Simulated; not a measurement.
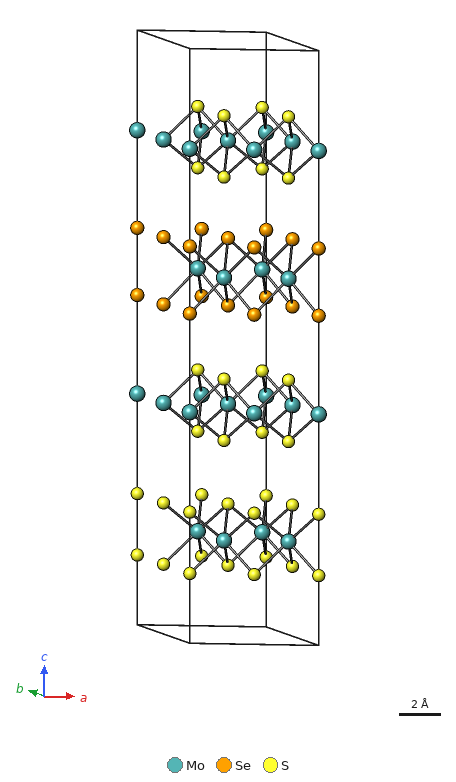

Figure 1. The structure as given in the input (ball-and-stick view of the 2 × 2 repeat of the cell, with the vacuum cut short, seen slightly off an axis). An atom can appear more than once, as a periodic image. Near neighbours in the periodic cell (some may lie outside the picture): Mo has 6 S at 2.41 Å; Mo has 6 Se at 2.51 Å; Se has 3 Mo at 2.51 Å; S has 3 Mo at 2.41 Å.

## Geometry relaxation of Mo$_{2}$SeS$_{3}$ (part 1 of 3)

System: Mo$_{2}$SeS$_{3}$ (12 atoms in the cell).
Method: DFT, PBEsol, plane waves, PAW, no spin polarisation.

The structure derives from a Materials Project entry.

Input:
```yaml
crystal:
  lattice:
    - [3.216776348, 0.0, 0.0]
    - [-1.608388174, 2.7858100357, 0.0]
    - [0.0, 0.0, 35.1952409622]
  atoms:
    - { symbol: Mo, position: [0.66666667, 0.33333333, 0.09460688] }
    - { symbol: Mo, position: [0.66666667, 0.33333333, 0.46989972] }
    - { symbol: Mo, position: [0.0, 0.0, 0.28113877] }
    - { symbol: Mo, position: [0.0, 0.0, 0.65726864] }
    - { symbol: Se, position: [0.0, 0.0, 0.42189519] }
    - { symbol: Se, position: [0.0, 0.0, 0.51790112] }
    - { symbol: S, position: [0.66666667, 0.33333333, 0.32495413] }
    - { symbol: S, position: [0.66666667, 0.33333333, 0.70102905] }
    - { symbol: S, position: [0.0, 0.0, 0.05082266] }
    - { symbol: S, position: [0.0, 0.0, 0.13841967] }
    - { symbol: S, position: [0.66666667, 0.33333333, 0.23732975] }
    - { symbol: S, position: [0.66666667, 0.33333333, 0.61348243] }
kpoints:
  mp_grid: { grid: [9, 9, 1] }
hamiltonian:
  xc: pbesol
scf:
  occupations: { method: fermi_dirac, width: 0.03 }
relax:
  f_tol: 0.01
  cell: {}
  max_steps: 120
output:
  write_density: true
  write_potential: true
  elf: true
  volumetric_format: npy
```

Run as:
```bash
dft run input.yaml --threads 4 --pin off --max-ram 4608MiB --backend cpu --events-out ev --progress --plain --runs-dir out
```

Log:
```
Engine: dft, aarch64-unknown-linux-gnu
Pseudopotentials: kind: paw
Pseudopotential: Mo, paw, valence charge 14, recommended cutoff 420 eV (normal), Mo.paw
Pseudopotential: Se, paw, valence charge 16, recommended cutoff 420 eV (normal), Se.paw
Pseudopotential: S, paw, valence charge 6, recommended cutoff 420 eV (normal), S.paw
Functional definition: PBEsol
  exchange = pbesol_x
  correlation = pbesol_c
Crystal: 12 atoms, lattice volume = 315.396 Å³
Basis set: ecut = 420 eV, 6285 PW (Γ), exchange–correlation on 48×48×480 points (8 copies of the dense FFT grid, shifted against one another)
Bands: 75, of which v1, the nominal top of the filled ones, is band 62 counted from 1 (61 counted from 0)
Symmetry: 6 space group operations
Space group: P3m1 (ITA 156), of the structure as read, at distance tolerance 6.8e-5 Å
k-points: 12 of 81 (time reversal used)
Non-local potential: Mo, projectors of the file, l = 0: 3, l = 1: 2, l = 2: 2, l = 3: 1
Non-local potential: Se, projectors of the file, l = 0: 2, l = 1: 2, l = 2: 3, l = 3: 1
Non-local potential: S, projectors of the file, l = 0: 2, l = 1: 2, l = 2: 2
PAW form: soft (Blöchl's): semilocal exchange-correlation on the pseudo side does not see the compensation charge
PAW frozen core: Mo, regenerated for the run's functional, and the local potential with it (the file was generated under x = pbe(κ = 0.804, μ = 0.2195149727645171), c = pbe(β = 0.06672455060314922))
PAW frozen core: Se, regenerated for the run's functional, and the local potential with it (the file was generated under x = pbe(κ = 0.804, μ = 0.2195149727645171), c = pbe(β = 0.06672455060314922))
PAW frozen core: S, regenerated for the run's functional, and the local potential with it (the file was generated under x = pbe(κ = 0.804, μ = 0.2195149727645171), c = pbe(β = 0.06672455060314922))
PAW one-centre angular grid: Mo, 590 points (default); XC on 64 Gauss nodes
PAW one-centre angular grid: Se, 590 points (default); XC on 64 Gauss nodes
PAW one-centre angular grid: S, 110 points (default); XC on 64 Gauss nodes
Initial density: superposition of atomic densities (neutral atoms: chi_scale 0, normalization atom), corrected by the library's trained network
Initial wavefunctions: pseudopotential atomic-orbital guess
Functional: x = pbesol(κ = 0.804, μ = 0.12345679012345678), c = pbesol(β = 0.046)
SCF iter   1: F=—  HF=-35758.329302 eV  |F-HF|=—  |Δ(HF+E_count)|=         —  Δρ=5.84e-3  dr2=1.38e-1  ethr=1.77e-3  ⟨swp⟩=8.0  Hψ=3814  notcnv=0
preconditioner: auto → Resta (q_TF=auto, 2.335 Å⁻¹)  ε∞=6.3  [insulator: Δε(μ)=0.874 eV  Ē_g=7.687 eV  σ=0.030 eV  W_gap=1.00  n_scr=68 (ndim 8)  ℏωp=17.7 eV  f_vac=0.284  D(μ)=0.00/eV (n_scr^D=0)  ε∞_Penn≈6.3  vacuum switching on, ρ_ref=4.3e-3 e/Å³]
SCF iter   2: F=—  HF=-35758.329210 eV  |F-HF|=—  |Δ(HF+E_count)|=   9.21e-5  Δρ=3.04e-3  dr2=2.91e-2  ethr=1.11e-4  ⟨swp⟩=2.6  Hψ=1503  notcnv=0  defer=64
SCF iter   3: F=—  HF=-35758.330777 eV  |F-HF|=—  |Δ(HF+E_count)|=   1.57e-3  Δρ=1.63e-3  dr2=7.82e-3  ethr=2.35e-5  ⟨swp⟩=2.2  Hψ=1252  notcnv=0  defer=64
SCF iter   4: F=—  HF=-35758.331615 eV  |F-HF|=—  |Δ(HF+E_count)|=   8.37e-4  Δρ=3.54e-4  dr2=1.46e-3  ethr=6.31e-6  ⟨swp⟩=2.0  Hψ=1273  notcnv=0  defer=64
SCF iter   5: F=—  HF=-35758.331467 eV  |F-HF|=—  |Δ(HF+E_count)|=   1.48e-4  Δρ=1.78e-4  dr2=3.78e-4  ethr=1.18e-6  ⟨swp⟩=2.1  Hψ=1217  notcnv=0  defer=58
SCF iter   6: F=—  HF=-35758.331412 eV  |F-HF|=—  |Δ(HF+E_count)|=   5.51e-5  Δρ=1.29e-4  dr2=1.82e-4  ethr=3.05e-7  ⟨swp⟩=2.1  Hψ=1172  notcnv=0  defer=58
SCF iter   7: F=—  HF=-35758.331388 eV  |F-HF|=—  |Δ(HF+E_count)|=   2.35e-5  Δρ=6.44e-5  dr2=2.15e-5  ethr=1.47e-7  ⟨swp⟩=2.1  Hψ=1136  notcnv=0  defer=58
SCF iter   8: F=—  HF=-35758.331250 eV  |F-HF|=—  |Δ(HF+E_count)|=   1.38e-4  Δρ=2.24e-5  dr2=3.71e-6  ethr=1.73e-8  ⟨swp⟩=3.8  Hψ=1920  notcnv=0  defer=58
SCF iter   9: F=—  HF=-35758.331250 eV  |F-HF|=—  |Δ(HF+E_count)|=   6.14e-8  Δρ=9.74e-6  dr2=5.00e-7  ethr=2.99e-9  ⟨swp⟩=2.0  Hψ=1530  notcnv=0  defer=58
SCF iter  10: F=-35758.331250 eV  HF=-35758.331250 eV  |F-HF|=4.21e-9  |Δ(HF+E_count)|=   1.89e-8  Δρ=2.86e-6  dr2=5.40e-8  ethr=8.06e-11  ⟨swp⟩=8.1  Hψ=6528  notcnv=0
SCF 1 converged in 10 iterations: F = -35758.331250 eV  dr2 = 5.40e-8
  greatest PAW one-centre occupation: 1.000 electrons in one spin orbital (limit 2), on the Se atom at site 5 (counted from 0), in its partial waves of l = 2
relax step   1: F+E_penalty+E_count = -35758.33124999 eV  Δ(F+E_penalty+E_count) = +0.000e0 eV  max|allowed force component| = 1.561e-1 eV/Å  Δτ_max = 0.0000 Å  P = -2.277 GPa  Ω = 315.396 Å³  (10 SCF iters, dr2 threshold 1.00e-7 eV, accepted)
Crystal: 12 atoms, lattice volume = 289.804 Å³
Basis set: ecut = 420 eV, 5637 PW (Γ), exchange–correlation on 48×48×480 points (8 copies of the dense FFT grid, shifted against one another)
Initial density: handed on by an earlier stage of this run
Initial wavefunctions: those handed on with the density
iter 1 solved again at ethr=1.97e-4 eV; its pass at ethr=3.10e-3 eV (dr2=2.44e-1 eV) is discarded
SCF iter   1: F=—  HF=-35758.271331 eV  |F-HF|=—  |Δ(HF+E_count)|=         —  Δρ=9.25e-3  dr2=2.49e-1  ethr=1.97e-4  ⟨swp⟩=2.5  Hψ=5042  notcnv=0
preconditioner: auto → Resta (q_TF=auto, 2.368 Å⁻¹)  ε∞=6.4  [insulator: Δε(μ)=1.035 eV  Ē_g=7.965 eV  σ=0.030 eV  W_gap=1.00  n_scr=44 (ndim 8)  ℏωp=18.5 eV  f_vac=0.269  D(μ)=0.00/eV (n_scr^D=0)  ε∞_Penn≈6.4  vacuum switching on, ρ_ref=4.6e-3 e/Å³]
SCF iter   2: F=—  HF=-35758.219244 eV  |F-HF|=—  |Δ(HF+E_count)|=   5.21e-2  Δρ=4.87e-3  dr2=6.78e-2  ethr=1.97e-4  ⟨swp⟩=3.8  Hψ=1388  notcnv=0  defer=4
SCF iter   3: F=—  HF=-35758.208105 eV  |F-HF|=—  |Δ(HF+E_count)|=   1.11e-2  Δρ=1.98e-3  dr2=4.05e-2  ethr=5.47e-5  ⟨swp⟩=3.9  Hψ=1900  notcnv=0  defer=8
SCF iter   4: F=—  HF=-35758.204339 eV  |F-HF|=—  |Δ(HF+E_count)|=   3.77e-3  Δρ=6.15e-4  dr2=1.57e-3  ethr=3.27e-5  ⟨swp⟩=2.2  Hψ=1198  notcnv=0  defer=25
SCF iter   5: F=—  HF=-35758.204316 eV  |F-HF|=—  |Δ(HF+E_count)|=   2.23e-5  Δρ=4.09e-4  dr2=1.74e-3  ethr=1.26e-6  ⟨swp⟩=3.0  Hψ=1672  notcnv=0  defer=29
SCF iter   6: F=—  HF=-35758.204160 eV  |F-HF|=—  |Δ(HF+E_count)|=   1.57e-4  Δρ=1.06e-4  dr2=8.71e-5  ethr=1.26e-6  ⟨swp⟩=2.0  Hψ=1090  notcnv=0  defer=29
SCF iter   7: F=—  HF=-35758.203997 eV  |F-HF|=—  |Δ(HF+E_count)|=   1.63e-4  Δρ=6.90e-5  dr2=3.39e-5  ethr=7.03e-8  ⟨swp⟩=2.2  Hψ=1575  notcnv=0  defer=37
SCF iter   8: F=—  HF=-35758.203993 eV  |F-HF|=—  |Δ(HF+E_count)|=   3.49e-6  Δρ=3.64e-5  dr2=1.19e-5  ethr=2.73e-8  ⟨swp⟩=2.2  Hψ=1540  notcnv=0  defer=37
SCF iter   9: F=—  HF=-35758.203992 eV  |F-HF|=—  |Δ(HF+E_count)|=   1.07e-6  Δρ=1.33e-5  dr2=1.63e-6  ethr=9.57e-9  ⟨swp⟩=2.2  Hψ=1207  notcnv=0  defer=37
SCF iter  10: F=-35758.203992 eV  HF=-35758.203992 eV  |F-HF|=2.55e-8  |Δ(HF+E_count)|=   1.23e-8  Δρ=5.14e-6  dr2=2.60e-7  ethr=9.68e-10  ⟨swp⟩=11.7  Hψ=8040  notcnv=0
SCF 2 converged in 10 iterations: F = -35758.203992 eV  dr2 = 2.60e-7
  Residual-converged pass: ⟨swp⟩=1.0  Hψ=948  notcnv=0  max |occ|·‖R‖ = 7.1e-9 eV (tolerance 1.0e-8 eV)  dr2=2.60e-7  dr2_onsite=2.04e-8  max |Δocc| = 1.8e-20
relax step   2: F+E_penalty+E_count = -35758.20399210 eV  Δ(F+E_penalty+E_count) = +1.273e-1 eV  max|allowed force component| = 3.579e-1 eV/Å  Δτ_max = 0.1583 Å  P = +2.004 GPa  Ω = 289.804 Å³  energy of the carried Pulay correction = +1.709e-3 eV  (10 SCF iters, dr2 threshold 1.20e-6 eV, rejected (line search))
Crystal: 12 atoms, lattice volume = 304.342 Å³
Basis set: ecut = 420 eV, 5973 PW (Γ), exchange–correlation on 48×48×480 points (8 copies of the dense FFT grid, shifted against one another)
iter 1 solved again at ethr=7.24e-5 eV; its pass at ethr=3.10e-3 eV (dr2=8.98e-2 eV) is discarded
SCF iter   1: F=—  HF=-35758.437633 eV  |F-HF|=—  |Δ(HF+E_count)|=         —  Δρ=5.31e-3  dr2=9.53e-2  ethr=7.24e-5  ⟨swp⟩=2.8  Hψ=4741  notcnv=0
preconditioner: auto → Resta (q_TF=auto, 2.349 Å⁻¹)  ε∞=6.4  [insulator: Δε(μ)=1.022 eV  Ē_g=7.805 eV  σ=0.030 eV  W_gap=1.00  n_scr=68 (ndim 8)  ℏωp=18.1 eV  f_vac=0.277  D(μ)=0.00/eV (n_scr^D=0)  ε∞_Penn≈6.4  vacuum switching on, ρ_ref=4.4e-3 e/Å³]
SCF iter   2: F=—  HF=-35758.419274 eV  |F-HF|=—  |Δ(HF+E_count)|=   1.84e-2  Δρ=2.85e-3  dr2=2.66e-2  ethr=7.24e-5  ⟨swp⟩=2.9  Hψ=1206  notcnv=0
SCF iter   3: F=—  HF=-35758.415714 eV  |F-HF|=—  |Δ(HF+E_count)|=   3.56e-3  Δρ=1.08e-3  dr2=1.31e-2  ethr=2.14e-5  ⟨swp⟩=3.5  Hψ=1661  notcnv=0  defer=3
SCF iter   4: F=—  HF=-35758.414519 eV  |F-HF|=—  |Δ(HF+E_count)|=   1.19e-3  Δρ=3.97e-4  dr2=6.93e-4  ethr=1.06e-5  ⟨swp⟩=2.5  Hψ=1182  notcnv=0
SCF iter   5: F=—  HF=-35758.414574 eV  |F-HF|=—  |Δ(HF+E_count)|=   5.52e-5  Δρ=2.94e-4  dr2=9.00e-4  ethr=5.59e-7  ⟨swp⟩=2.5  Hψ=1631  notcnv=0
SCF iter   6: F=—  HF=-35758.414499 eV  |F-HF|=—  |Δ(HF+E_count)|=   7.54e-5  Δρ=9.20e-5  dr2=7.79e-5  ethr=5.59e-7  ⟨swp⟩=2.0  Hψ=1156  notcnv=0
SCF iter   7: F=—  HF=-35758.414465 eV  |F-HF|=—  |Δ(HF+E_count)|=   3.36e-5  Δρ=4.13e-5  dr2=1.16e-5  ethr=6.28e-8  ⟨swp⟩=2.0  Hψ=1563  notcnv=0
SCF iter   8: F=—  HF=-35758.414467 eV  |F-HF|=—  |Δ(HF+E_count)|=   1.51e-6  Δρ=3.30e-5  dr2=7.71e-6  ethr=9.33e-9  ⟨swp⟩=2.3  Hψ=1605  notcnv=0
SCF iter   9: F=—  HF=-35758.414320 eV  |F-HF|=—  |Δ(HF+E_count)|=   1.46e-4  Δρ=6.55e-6  dr2=3.66e-7  ethr=6.22e-9  ⟨swp⟩=2.0  Hψ=1210  notcnv=0
SCF iter  10: F=—  HF=-35758.414320 eV  |F-HF|=—  |Δ(HF+E_count)|=   3.92e-8  Δρ=2.77e-6  dr2=6.25e-8  ethr=2.95e-10  ⟨swp⟩=2.3  Hψ=1586  notcnv=0
SCF iter  11: F=—  HF=-35758.414320 eV  |F-HF|=—  |Δ(HF+E_count)|=   1.33e-8  Δρ=1.63e-6  dr2=2.42e-8  ethr=5.04e-11  ⟨swp⟩=2.0  Hψ=1566  notcnv=0
SCF iter  12: F=—  HF=-35758.414320 eV  |F-HF|=—  |Δ(HF+E_count)|=   4.66e-9  Δρ=1.30e-6  dr2=2.15e-8  ethr=1.95e-11  ⟨swp⟩=2.3  Hψ=1282  notcnv=0
SCF iter  13: F=—  HF=-35758.414320 eV  |F-HF|=—  |Δ(HF+E_count)|=   2.02e-9  Δρ=3.63e-7  dr2=8.43e-10  ethr=1.73e-11  ⟨swp⟩=2.0  Hψ=1114  notcnv=0
SCF iter  14: F=—  HF=-35758.414320 eV  |F-HF|=—  |Δ(HF+E_count)|=  2.62e-10  Δρ=1.86e-7  dr2=4.11e-10  ethr=1.00e-12  ⟨swp⟩=2.2  Hψ=1247  notcnv=0
SCF iter  15: F=-35758.414320 eV  HF=-35758.414320 eV  |F-HF|=2.18e-11  |Δ(HF+E_count)|=  1.46e-11  Δρ=8.46e-8  dr2=5.46e-11  ethr=1.00e-12  ⟨swp⟩=6.6  Hψ=4818  notcnv=0
SCF 3 converged in 15 iterations: F = -35758.414320 eV  dr2 = 5.46e-11
relax step   3: F+E_penalty+E_count = -35758.41432031 eV  Δ(F+E_penalty+E_count) = -8.307e-2 eV  max|allowed force component| = 1.129e-1 eV/Å  Δτ_max = 0.0770 Å  P = -0.468 GPa  Ω = 304.342 Å³  energy of the carried Pulay correction = +7.207e-4 eV  (15 SCF iters, accepted)
Crystal: 12 atoms, lattice volume = 300.936 Å³
Basis set: ecut = 420 eV, 5851 PW (Γ), exchange–correlation on 48×48×480 points (8 copies of the dense FFT grid, shifted against one another)
iter 1 solved again at ethr=4.16e-5 eV; its pass at ethr=3.10e-3 eV (dr2=5.16e-2 eV) is discarded
SCF iter   1: F=—  HF=-35758.432606 eV  |F-HF|=—  |Δ(HF+E_count)|=         —  Δρ=4.77e-3  dr2=5.04e-2  ethr=4.16e-5  ⟨swp⟩=2.5  Hψ=4368  notcnv=0
preconditioner: auto → Resta (q_TF=auto, 2.354 Å⁻¹)  ε∞=6.4  [insulator: Δε(μ)=1.037 eV  Ē_g=7.844 eV  σ=0.030 eV  W_gap=1.00  n_scr=66 (ndim 8)  ℏωp=18.2 eV  f_vac=0.274  D(μ)=0.00/eV (n_scr^D=0)  ε∞_Penn≈6.4  vacuum switching on, ρ_ref=4.5e-3 e/Å³]
SCF iter   2: F=—  HF=-35758.422978 eV  |F-HF|=—  |Δ(HF+E_count)|=   9.63e-3  Δρ=2.46e-3  dr2=1.20e-2  ethr=4.06e-5  ⟨swp⟩=3.2  Hψ=1336  notcnv=0  defer=3
SCF iter   3: F=—  HF=-35758.420756 eV  |F-HF|=—  |Δ(HF+E_count)|=   2.22e-3  Δρ=1.04e-3  dr2=4.35e-3  ethr=9.68e-6  ⟨swp⟩=3.7  Hψ=1633  notcnv=0  defer=3
SCF iter   4: F=—  HF=-35758.420274 eV  |F-HF|=—  |Δ(HF+E_count)|=   4.82e-4  Δρ=2.25e-4  dr2=3.26e-4  ethr=3.51e-6  ⟨swp⟩=2.2  Hψ=1190  notcnv=0
SCF iter   5: F=—  HF=-35758.420054 eV  |F-HF|=—  |Δ(HF+E_count)|=   2.20e-4  Δρ=1.01e-4  dr2=6.14e-5  ethr=2.63e-7  ⟨swp⟩=2.6  Hψ=1325  notcnv=0
SCF iter   6: F=—  HF=-35758.420053 eV  |F-HF|=—  |Δ(HF+E_count)|=   1.54e-6  Δρ=3.53e-5  dr2=8.86e-6  ethr=4.95e-8  ⟨swp⟩=2.2  Hψ=1259  notcnv=0
SCF iter   7: F=—  HF=-35758.420054 eV  |F-HF|=—  |Δ(HF+E_count)|=   1.24e-6  Δρ=2.48e-5  dr2=6.15e-6  ethr=7.15e-9  ⟨swp⟩=2.1  Hψ=1310  notcnv=0
SCF iter   8: F=-35758.420054 eV  HF=-35758.420054 eV  |F-HF|=5.55e-8  |Δ(HF+E_count)|=   2.59e-7  Δρ=5.22e-6  dr2=2.07e-7  ethr=7.69e-10  ⟨swp⟩=10.2  Hψ=7529  notcnv=0
SCF 4 converged in 8 iterations: F = -35758.420054 eV  dr2 = 2.07e-7
relax step   4: F+E_penalty+E_count = -35758.42005372 eV  Δ(F+E_penalty+E_count) = -5.733e-3 eV  max|allowed force component| = 3.625e-2 eV/Å  Δτ_max = 0.0785 Å  P = -0.050 GPa  Ω = 300.936 Å³  energy of the carried Pulay correction = +9.480e-4 eV  (8 SCF iters, dr2 threshold 9.54e-7 eV, accepted)
Crystal: 12 atoms, lattice volume = 299.633 Å³
Basis set: ecut = 420 eV, 5839 PW (Γ), exchange–correlation on 48×48×480 points (8 copies of the dense FFT grid, shifted against one another)
iter 1 solved again at ethr=4.34e-6 eV; its pass at ethr=3.10e-3 eV (dr2=5.38e-3 eV) is discarded
```

Time and hardware: the PBEsol relaxation behind this (12 atoms in its input) took 66 s (wall time) on 4 threads of Arm Neoverse V1, with a peak memory of 0.95 GiB. The host was shared, and the program was a development build.
